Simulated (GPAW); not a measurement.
# Cost against accuracy in the optics of SiC (Moissanite), part 2 of 2

Settings are changed, step by step, from a base run on SiC (Moissanite).

GPAW 26.7.0; DFT, LDA, plane-wave PAW (GPAW data sets), scalar-relativistic, RPA, optical limit.

So far. Step 7 (Scissors of 1.2 eV): ε∞ goes from 6.91 to 6.11 and the main peak goes from 6.18 to 7.38 eV, at about the same cost with the bands' step included (this step alone took 8.4 s, against 8.3 s).

**8. Scissors of 1.6 eV (continued)**

The runs together, line E ∥ x. Table of Im ε, E ∥ x by photon energy; read off at these points:

| photon energy (eV) | base run | scissors of 1.6 eV |
| --- | --- | --- |
| 0.0 | 0 | 0 |
| 1.0 | 0.0333 | 0.0176 |
| 2.0 | 0.0771 | 0.0384 |
| 3.0 | 0.153 | 0.0674 |
| 4.0 | 0.351 | 0.115 |
| 5.0 | 2.56 | 0.217 |
| 6.0 | 14.6 | 0.612 |
| 6.2 | 16.1 | 0.908 |
| 7.0 | 14.8 | 4.30 |
| 7.2 | 15.4 | 6.43 |
| 7.8 | 10.9 | 16.1 |
| 8.0 | 11.2 | 14.1 |
| 9.0 | 9.45 | 13.5 |
| 10.0 | 5.66 | 10.1 |
| 11.0 | 4.22 | 6.46 |
| 12.0 | 2.98 | 4.97 |
| 13.0 | 2.15 | 3.51 |

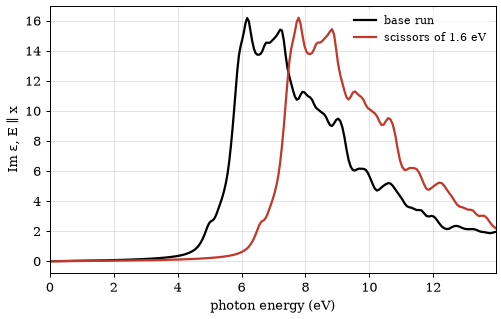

Im ε, E ∥ x against photon energy.

ε∞ goes from 6.91 to 5.89 and the main peak goes from 6.18 to 7.78 eV, at about the same cost with the bands' step included (this step alone took 8.3 s, against 8.3 s).

**9. Scissors of 2 eV**

The input, df.py:

```python
from gpaw.response.df import DielectricFunction

df = DielectricFunction('full.gpw', frequencies={'type': 'nonlinear', 'domega0': 0.03, 'omega2': 8},
                        ecut=50,
                        eta=0.15,
                        nbands=40,
                        eshift=2.0,
                        txt='df.txt')
for direction in ['x', 'z']:
    df.get_dielectric_function(xc='RPA', direction=direction, filename=f'df_{direction}.csv')
```

Run with:

```bash
> OMP_NUM_THREADS=1 python df.py
```

Numbers of over 12 decimals in the logs are rounded to 6 here.

What it wrote:

```text
Using integrator: PointIntegrator
NonLinearFrequencyDescriptor(from 0.000 to 54.791 eV, 477 points)
Nonperiodic BCs:  [False False False]
Using integrator: PointIntegrator
NonLinearFrequencyDescriptor(from 0.000 to 54.791 eV, 477 points)
Nonperiodic BCs:  [False False False]

Calculating chi0 body with:
    Ground state adapter containing:
    Number of spins: 1
    Number of kpoints: 864
    Number of irreducible kpoints: 100
    Number of completely occupied states: 8
    Number of partially occupied states: 8

    Linear response parametrization:
    q_c: [0.0, 0.0, 0.0]
[...]
Calculating chi0 optical extensions with:
    Ground state adapter containing:
    Number of spins: 1
    Number of kpoints: 864
    Number of irreducible kpoints: 100
    Number of completely occupied states: 8
    Number of partially occupied states: 8

    Linear response parametrization:
    Number of frequency points: 477
    Planewave cutoff: 50.0
    Number of bands: 40
    Number of planewaves: 35
    Broadening (eta): 0.15
Integrating chi0 head and wings.

Symmetries of q_c:
    Direct symmetries (Uq -> q): 6
    Indirect symmetries (TUq -> q): 6
In total 12 allowed symmetries.

100 groups of equivalent kpoints. 88.425926% reduction.

Integral kind: spectral function wings
```

The job ended after 8.3 s (1 thread of Arm Neoverse V2, shared host; peak memory 0.23 GiB).

Read-outs, printed or worked out from the files:

```
electronic dielectric constant ε∞, mean over x, y and z (by symmetry where fewer were run) : 5.688
main peak of Im epsilon, first axis                                                        : 8.182 eV
```

The runs together, line E ∥ x. Im ε, E ∥ x against photon energy; read off at these points:

| photon energy (eV) | base run | scissors of 2 eV |
| --- | --- | --- |
| 0.0 | 0 | 0 |
| 1.0 | 0.0333 | 0.0153 |
| 2.0 | 0.0771 | 0.0332 |
| 3.0 | 0.153 | 0.0572 |
| 4.0 | 0.351 | 0.0949 |
| 5.0 | 2.56 | 0.167 |
| 6.0 | 14.6 | 0.363 |
| 6.2 | 16.1 | 0.456 |
| 7.0 | 14.8 | 2.56 |
| 7.2 | 15.4 | 3.08 |
| 8.0 | 11.2 | 14.6 |
| 8.2 | 10.8 | 16.1 |
| 9.0 | 9.45 | 14.8 |
| 10.0 | 5.66 | 11.2 |
| 11.0 | 4.22 | 9.48 |
| 12.0 | 2.98 | 5.70 |
| 13.0 | 2.15 | 4.26 |

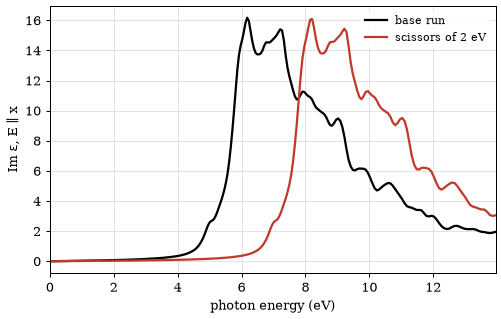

Im ε, E ∥ x, plotted against photon energy.

ε∞ goes from 6.91 to 5.69 and the main peak goes from 6.18 to 8.18 eV, at about the same cost with the bands' step included (this step alone took 8.3 s, against 8.3 s).

**10. Cost and result**

Times include the step that made the bands; memory is that of the last step alone.

Times are for 1 thread of Arm Neoverse V2, shared host. Results by setting:

| no. | run | electronic dielectric constant ε∞, mean over x, y and z (by symmetry where fewer were run) | main peak of Im epsilon, first axis (eV) | time | memory (GiB) |
| --- | --- | --- | --- | --- | --- |
| 1 | dielectric function, RPA | 6.912 | 6.182 | 88 s | 0.23 |
| 2 | scissors of 0.4 eV | 6.616 | 6.581 | 88 s | 0.23 |
| 3 | scissors of 0.8 eV | 6.349 | 6.983 | 88 s | 0.23 |
| 4 | scissors of 1.2 eV | 6.107 | 7.382 | 88 s | 0.23 |
| 5 | scissors of 1.6 eV | 5.888 | 7.782 | 88 s | 0.23 |
| 6 | scissors of 2 eV | 5.688 | 8.182 | 88 s | 0.23 |

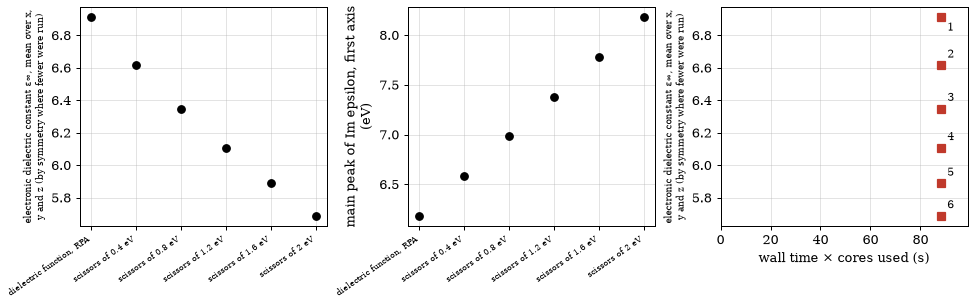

The series as plots; the last panel sets the first result against cost, with the runs numbered as in the table.

**11. Outcome**

| Quantity | Value |
| --- | --- |
| electronic dielectric constant ε∞, mean over x, y and z (by symmetry where fewer were run) (RPA) | 6.91 |
| main peak of Im epsilon, first axis | 6.18 eV |

ε∞ moves most in “scissors of 2 eV” (-18 %), “scissors of 1.6 eV” (-15 %) and “scissors of 1.2 eV” (-12 %). On the mesh the gap is 2.21 eV and the least direct gap 3.98 eV, so on this mesh the band edges lie at different points. Across the runs of step 10 the electronic dielectric constant ε∞, mean over x, y and z (by symmetry where fewer were run) runs from 5.69 (scissors of 2 eV) to 6.91 (dielectric function, RPA). Excitons and phonon-assisted transitions are missing; LDA gaps are as a rule too small, which pulls the onset down and ε∞ up. The sum runs over mesh points, so small or evenly spaced maxima can still be ripples of the mesh.

[Machine, clock and banner lines and Python warnings are left out of the logs.]

[Logs are printed without paths, hosts, clocks, repeated set-up lines and the standing remarks that a program may print on its own settings, such as how far it seeks lower states.]

[Hosts, paths, dates, database ids (printed as entryN), source tags and the programs' standing remarks are cut or masked in the printed files.]
